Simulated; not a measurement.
# Si$_{2}$H$_{4}$SOF$_{2}$: single-point calculation

- system: Si$_{2}$H$_{4}$SOF$_{2}$, SMILES O[SiH](F)S[SiH2]F
- method: RKS wB97M-V/def2-SVPD

The geometry comes from this level: PBE0-D4/def2-TZVP. Figures and captions count atoms from 1; the log counts them from 0 in places.

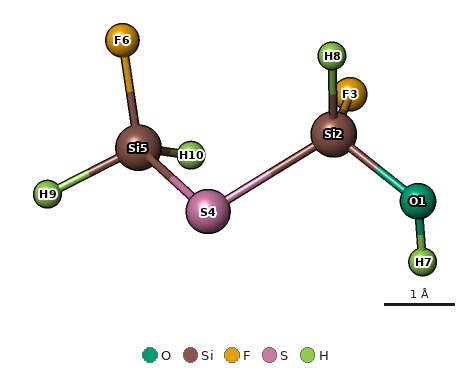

**Figure 1.** The structure as given in the input (ball-and-stick view, seen at a tilt; atoms are numbered from 1 in the order of the input). Bond lengths as drawn: F–Si 1.59 to 1.60 Å, H–O 0.96 Å, H–Si 1.47 to 1.48 Å, O–Si 1.62 Å and S–Si 2.13 Å.

**Input**
```yaml
crystal:
  periodic: [false, false, false]
  atoms:
    - {symbol: O, position_ang: [-0.179075, 0.880697, 2.590366]}
    - {symbol: Si, position_ang: [0.400236, 0.749303, 1.080913]}
    - {symbol: F, position_ang: [1.364435, -0.511475, 0.930997]}
    - {symbol: S, position_ang: [-1.220288, 0.489815, -0.277027]}
    - {symbol: Si, position_ang: [-0.325566, -0.783322, -1.726006]}
    - {symbol: F, position_ang: [0.935705, -0.071081, -2.395776]}
    - {symbol: H, position_ang: [-0.862159, 0.273319, 2.880531]}
    - {symbol: H, position_ang: [1.193011, 1.957415, 0.820471]}
    - {symbol: H, position_ang: [-1.363809, -0.980656, -2.759944]}
    - {symbol: H, position_ang: [0.140507, -2.055216, -1.141625]}
basis:
  gaussian: {orbitals: def2-SVPD, fitting: {mean_field: cc-pVTZ-jkfit}}
hamiltonian: {xc: {name: wB97M-V}}
output: {forces: true}
```

Launched with:
```bash
dft run in.yaml --threads 4 --pin off --events-out ev --progress --plain --max-ram 10444MiB
```

**The program's output**
```
Functional definition: wB97M-V
  name "wB97M-V"
  cite "Mardirossian & Head-Gordon, J. Chem. Phys. 144, 214110 (2016) doi:10.1063/1.4952647"
  cite "Becke, J. Chem. Phys. 107, 8554 (1997) doi:10.1063/1.475007"
  cite "Vydrov & Van Voorhis, J. Chem. Phys. 133, 244103 (2010) doi:10.1063/1.3521275"
  # Of w^i u^j: cxij and so on, Table III.
  parameter omega = 0.3/bohr
  parameter cx = 0.15
  parameter cx01 = 1.007
  parameter cx10 = 0.259
  parameter css00 = 0.443
  parameter css04 = -1.437
  parameter css10 = -4.535
  parameter css20 = -3.390
  parameter css43 = 4.278
  parameter cos00 = 1.000
  parameter cos10 = 1.358
  parameter cos20 = 2.924
  parameter cos21 = -8.812
  parameter cos60 = -1.390
  parameter cos61 = 9.142
  parameter b = 6.0
  parameter c = 0.01
  gx(w, u) = 1 - cx + cx01*u + cx10*w
  gss(w, u) = css00 + css04*u^4 + css10*w + css20*w^2 + css43*w^4*u^3
  gos(w, u) = cos00 + cos10*w + (cos20 + cos21*u)*w^2 + (cos60 + cos61*u)*w^6
  exchange = spin_sum(e_x_unif_sr(omega)*gx(b97_w, b97_u_x)) + cx*exact_x_sr(omega) + exact_x_lr(omega)
  correlation = spin_sum(e_c_pw_mod_same_spin*gss(b97_w, b97_u_same))
      + integral(e_c_pw_mod_opposite_spin*gos(b97_w_opposite, b97_u_opposite)) + vv10(b, c)
720 factors; integrals over basis functions are off by at most 2.1e-1 eV
720 factors; integrals over basis functions are off by at most 5.4e-4 eV
mean field evaluation 1: about -34119.8549 eV, gradient 5.8e1 eV
mean field evaluation 2: about -34118.7392 eV, gradient 6.7e1 eV
mean field evaluation 4: about -34125.6733 eV, gradient 1.6e0 eV
mean field evaluation 8: about -34125.6851 eV, gradient 2.8e-2 eV
mean field -34125.68506598 eV, -1254.0957949547 hartree, gradient 5.9e-5 eV, S^2 0.000000; 0 other end points of the search recorded, 0 dependent functions left out
the calculation of the forces begins
reference -34125.68513776 eV, -1254.0957975924 hartree; 37, 37 occupied and 139, 139 virtual orbitals, 720 factors
Total energy: -34125.68513776 eV, -1254.0957975924 hartree
Atom 0 at    -0.179075     0.880697     2.590366 Å, force    -0.282524     0.102488     0.779433 eV/Å
Atom 1 at     0.400236     0.749303     1.080913 Å, force    -0.243227     1.267965    -0.580325 eV/Å
Atom 2 at     1.364435    -0.511475     0.930997 Å, force     0.842507    -1.184404    -0.198665 eV/Å
Atom 3 at    -1.220288     0.489815    -0.277027 Å, force    -0.284184     0.134703     0.057426 eV/Å
Atom 4 at    -0.325566    -0.783322    -1.726006 Å, force    -1.122503    -0.957729     0.382980 eV/Å
Atom 5 at     0.935705    -0.071081    -2.395776 Å, force     1.194322     0.706242    -0.592899 eV/Å
Atom 6 at    -0.862159     0.273319     2.880531 Å, force    -0.141197    -0.084857     0.146197 eV/Å
Atom 7 at     1.193011     1.957415     0.820471 Å, force     0.000057    -0.026568    -0.010986 eV/Å
Atom 8 at    -1.363809    -0.980656    -2.759944 Å, force     0.020822     0.018066     0.005731 eV/Å
Atom 9 at     0.140507    -2.055216    -1.141625 Å, force     0.015927     0.024094     0.011107 eV/Å
Dipole moment:    -0.333798    -0.197123     0.123822 e Å
```

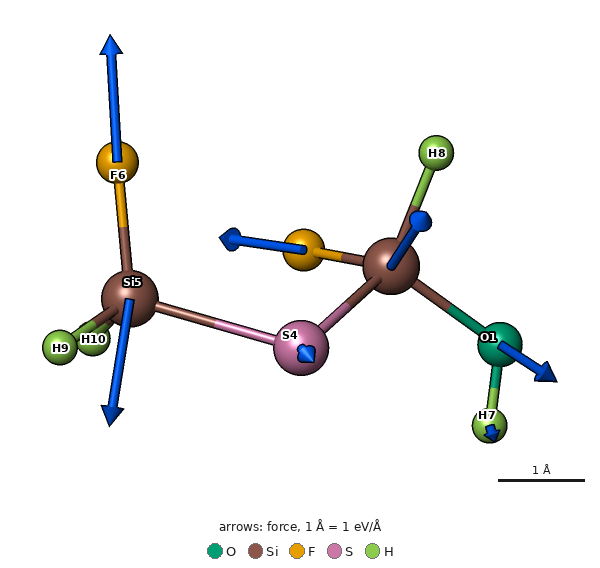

**Figure 2.** Forces on the atoms as blue arrows (ball-and-stick view, seen at a tilt; atoms are numbered from 1 in the order of the input); the smallest are left out. The largest act on Si5 (1.52 eV/Å); F6 (1.51 eV/Å); F3 (1.47 eV/Å); Si2 (1.42 eV/Å), among others. The geometry is not a stationary point of this energy.

**Key numbers**

```json
{"quantity": "outcome", "value": "converged"}
{"quantity": "total energy", "value": "−34125.6851 eV"}
{"quantity": "SCF solution under orbital rotations", "value": "stable"}
{"quantity": "largest force (length of the vector)", "value": "1.524 eV/Å"}
{"quantity": "dipole moment", "value": "1.95 D"}
{"quantity": "hardware", "value": "4 threads of Intel Xeon @ 2.60GHz, 23 GiB of memory available, shared host"}
{"quantity": "wall time", "value": "7.5 s (CPU time 27 s)"}
{"quantity": "peak memory", "value": "0.68 GiB"}
```
